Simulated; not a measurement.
# Atomic motion in the optical modes of CO₂

CO₂, orthorhombic, space group Cmce (No. 64), a = 5.112 Å, b = 4.628 Å and c = 6.202 Å. The arrows show how the atoms move in two of the vibrations at the zone centre; half a period later all arrows turn round. Modes computed with LDA by linear response (a plane-wave cutoff of 1143 eV and 8 × 8 × 4 k-points).

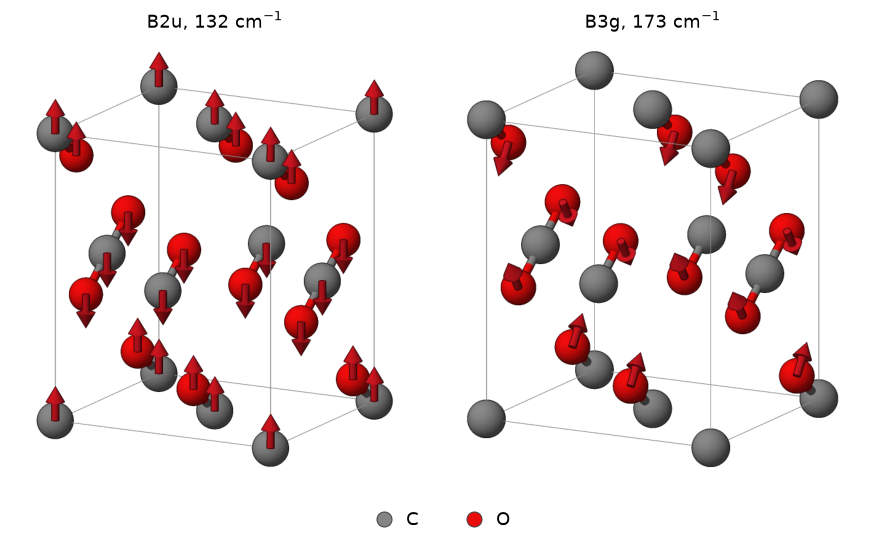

- The B2u mode at 132 cm⁻¹: O has 72 % of the kinetic energy.
- The B3g mode at 173 cm⁻¹: the C atoms stay at rest and the O atoms move. It absorbs no infrared light.

The run says nothing on whether this crystal structure is the stable one.

The run (DFPT phonons, LDA, CO2, 6 atoms, k-mesh 8×8×4, cutoff 1142.9 eV) took 2.7 min on 4 threads of Arm Neoverse V2, shared host.
